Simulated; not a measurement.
# Run report: CaMg, single-point calculation

System: CaMg (4 atoms in the cell).
Method: DFT, PBE, plane waves, PAW, no spin polarisation.

The structure derives from a Materials Project entry. Some settings of this run were made unusual or wrong on purpose. Figures and captions count atoms from 1; the log counts them from 0 in places.

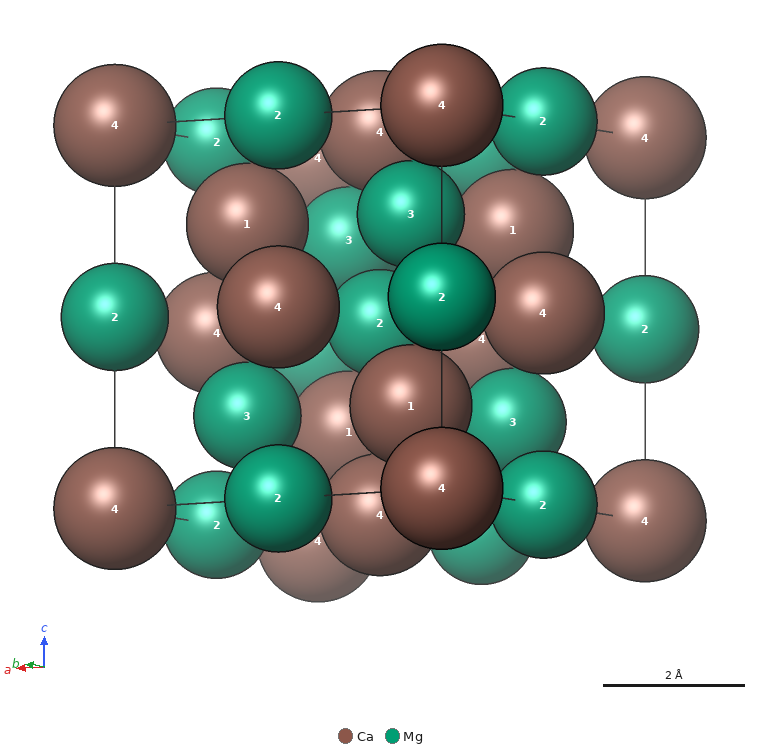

**Figure 1.** The structure as given in the input (spheres-only view of the cell 4 times as large as that of the calculation, set on its symmetry axes, seen at an oblique angle; atoms are numbered from 1 in the order of the input).

**Input file**
```yaml
crystal:
  lattice:
    - [0.0, -2.73931824, 2.73931824]
    - [-2.73931824, 0.0, 2.73931824]
    - [-2.73931824, -2.73931824, 0.0]
  atoms:
    - { symbol: Ca, position: [0.75, 0.75, 0.75] }
    - { symbol: Mg, position: [0.5, 0.5, 0.5] }
    - { symbol: Mg, position: [0.25, 0.25, 0.25] }
    - { symbol: Ca, position: [0.0, 0.0, 0.0] }
basis:
  ecutwfc: 420
kpoints:
  mp_grid: { grid: [10, 10, 10] }
hamiltonian:
  xc: pbe
scf:
  occupations: { method: gaussian, width: 0.1 }
  max_iter: 100
output:
  forces: true
  eigenvalues: true
  stress: true
```

Machine: 1 thread of Intel Xeon (Granite Rapids), 64 GiB of memory available, shared host.

Launch command:
```bash
dft run input.yaml --threads 1 --pin off --max-ram 2560MiB --backend cpu --events-out ev --progress --plain --runs-dir out
```

**Output**
```
Engine: dft, x86_64-unknown-linux-gnu
Pseudopotentials: kind: paw
Pseudopotential: Ca, paw, valence charge 10, recommended cutoff 420 eV (normal), Ca.paw
Pseudopotential: Mg, paw, valence charge 10, recommended cutoff 420 eV (normal), Mg.paw
Functional definition: PBE
  parameter kappa = 0.804
  parameter beta = 0.06672455060314922
  exchange = pbe_x(kappa = kappa, mu = beta*pi^2/3)
  correlation = pbe_c(beta = beta)
Crystal: 4 atoms, lattice volume = 41.111 Å³
Basis set: ecut = 420 eV, 821 PW (Γ), exchange–correlation on 54×54×54 points (8 copies of the dense FFT grid, shifted against one another)
Bands: 24, of which v1, the nominal top of the filled ones, is band 20 counted from 1 (19 counted from 0)
Symmetry: 48 space group operations
Space group: Fd-3m (ITA 227), of the structure as read, at distance tolerance 3.5e-5 Å
k-points: 47 of 1000
Non-local potential: Ca, projectors of the file, l = 0: 3, l = 1: 2, l = 2: 2
Non-local potential: Mg, projectors of the file, l = 0: 3, l = 1: 2, l = 2: 1
PAW form: soft (Blöchl's): semilocal exchange-correlation on the pseudo side does not see the compensation charge
PAW one-centre angular grid: Ca, 110 points (default); XC on 64 Gauss nodes
PAW one-centre angular grid: Mg, 110 points (default); XC on 64 Gauss nodes
Initial density: superposition of atomic densities (neutral atoms: chi_scale 0, normalization atom), corrected by the library's trained network
Initial wavefunctions: pseudopotential atomic-orbital guess
Functional: x = pbe(κ = 0.804, μ = 0.2195149727645171), c = pbe(β = 0.06672455060314922)
SCF iter   1: F=—  HF=-7463.513261 eV  |F-HF|=—  |Δ(HF+E_count)|=         —  Δρ=1.57e-2  dr2=1.53e-1  ethr=1.77e-3  ⟨swp⟩=6.9  Hψ=5957  notcnv=0
preconditioner: auto → Kerker (q_TF=auto, 2.716 Å⁻¹)  [metal: Δε(μ)=0.065 eV  Ē_g=16.051 eV  σ=0.100 eV  W_gap=0.32  n_scr=14 (ndim 8)  ℏωp=25.9 eV  f_vac=0.000  D(μ)=0.46/eV (n_scr^D=0)]
SCF iter   2: F=—  HF=-7463.477221 eV  |F-HF|=—  |Δ(HF+E_count)|=   3.60e-2  Δρ=1.03e-2  dr2=6.82e-2  ethr=3.82e-4  ⟨swp⟩=2.0  Hψ=1611  notcnv=0
SCF iter   3: F=—  HF=-7463.450280 eV  |F-HF|=—  |Δ(HF+E_count)|=   2.69e-2  Δρ=1.61e-3  dr2=1.08e-3  ethr=1.71e-4  ⟨swp⟩=2.0  Hψ=1502  notcnv=0
SCF iter   4: F=—  HF=-7463.450052 eV  |F-HF|=—  |Δ(HF+E_count)|=   2.28e-4  Δρ=4.54e-4  dr2=3.48e-5  ethr=2.71e-6  ⟨swp⟩=2.1  Hψ=1428  notcnv=0
SCF iter   5: F=—  HF=-7463.449975 eV  |F-HF|=—  |Δ(HF+E_count)|=   7.70e-5  Δρ=7.14e-5  dr2=1.15e-6  ethr=8.70e-8  ⟨swp⟩=2.1  Hψ=1954  notcnv=0
SCF iter   6: F=-7463.449975 eV  HF=-7463.449975 eV  |F-HF|=2.94e-8  |Δ(HF+E_count)|=   4.90e-8  Δρ=1.40e-5  dr2=6.95e-8  ethr=2.50e-10  ⟨swp⟩=5.4  Hψ=5141  notcnv=0
SCF 1 converged in 6 iterations: F = -7463.449975 eV  dr2 = 6.95e-8
  greatest PAW one-centre occupation: 1.001 electrons in one spin orbital (limit 2), on the Mg atom at site 2 (counted from 0), in its partial waves of l = 1
SCF converged after 6 iterations
Free energy (F): -7463.449975 eV
Harris-Foulkes:  -7463.449975 eV  (|F-HF|=2.94e-8)
Internal energy: -7463.447895 eV  (E = F + TS)
E sigma→0 (E₀):  -7463.448935 eV
Entropy (-TS):   -0.002080 eV (-0.520 meV/atom)
Fermi energy:    20.066927 eV
--- Per-component energies (eV) ---
  E_band       = -468.180272
  E_kinetic    = 772.940807
  E_local      = -3225.133077  (includes V_loc(G=0)·N_el)
  E_nonlocal   = 329.746848
  E_hartree    = 1136.228756
  E_xc         = -354.883257
  E_vxc        = -447.903146  (∫ρ·V_xc dr)
  E_paw        = -2296.310456  (= ΣΔE_a)
  E_vpaw       = -170.296817  (= ΣTr[D̂ρ^β])
  E_aug_tail   = -0.000021  (compensation charges beyond the density's cutoff)
  E_ewald      = -3826.037495
  E_smearing   = -0.002080  (= −TS)
  E_closure    = 0.000000  (closes the sum)
  Σ components = -7463.449975   (vs F -7463.449975, Δ=0.00e0)
--- Forces (eV/Å), atoms counted from 1 ---
  atom   1  Ca    -0.00000000     0.00000000     0.00000000
  atom   2  Mg     0.00000000    -0.00000000    -0.00000000
  atom   3  Mg    -0.00000000     0.00000000     0.00000000
  atom   4  Ca    -0.00000000     0.00000000     0.00000000
  max |Σ_I F_I| component: 5.55e-17 eV/Å
--- Stress (GPa, compression-positive) ---
      163.729718      -0.000000      -0.000000
       -0.000000     163.729718       0.000000
       -0.000000       0.000000     163.729718
  P = ⅓ Tr σ = 163.7297 GPa (1637.297 kbar)
--- Band table (eV; the first three rows and the last of 47) ---
  k-point 0: bands = ["-55.8421", "-55.7435", "-22.6550", "-22.6550", "-22.6550", "-22.4767", "-22.4767", "-22.4767", "-21.7819", "-19.7450", "-3.1949", "-3.1949", "-3.1949", "-1.3587", "-1.3587", "-1.3587", "12.3426", "17.8976", "17.8976", "19.6808", "19.6808", "19.6808", "21.6943", "21.6943"]
  k-point 1: bands = ["-55.8402", "-55.7453", "-22.6593", "-22.6579", "-22.6579", "-22.4972", "-22.4740", "-22.4740", "-21.7230", "-19.7858", "-3.2366", "-3.2366", "-3.2255", "-1.3338", "-1.3102", "-1.3102", "12.5664", "17.7191", "17.7191", "19.6326", "20.1026", "20.1026", "21.2689", "21.6205"]
  k-point 2: bands = ["-55.8351", "-55.7503", "-22.6890", "-22.6652", "-22.6652", "-22.5158", "-22.4673", "-22.4673", "-21.5785", "-19.8992", "-3.3369", "-3.3369", "-3.3160", "-1.2513", "-1.1923", "-1.1923", "13.1777", "17.4805", "17.4805", "19.3444", "20.5485", "20.9113", "20.9113", "21.5286"]
  k-point 46: bands = ["-55.7924", "-55.7924", "-22.7561", "-22.7561", "-22.5767", "-22.5767", "-22.4400", "-22.4400", "-20.7394", "-20.7394", "-3.9749", "-3.9749", "-2.2156", "-2.2156", "-0.5153", "-0.5153", "15.3498", "15.3498", "19.3239", "19.3239", "20.4831", "20.4831", "22.4772", "22.4772"]
```

**Outcome**

```tsv
quantity	value
outcome	converged
space group (tolerance 0.01 Å)	Fd-3m (227)
electrons treated	40
free energy	−7463.4500 eV
Fermi energy	20.067 eV
gap on the k-point mesh	none (metallic)
pressure	163.73 GPa
largest force (length of the vector)	under 0.001 eV/Å
wall time	1.5 s
peak memory	0.36 GiB
```

**What went wrong**

This input holds a deliberate fault: a lattice far too small (`crystal.lattice`). The atoms are squeezed together and the pressure is enormous. The program still converged, but the numbers can't be taken as results for the intended system.
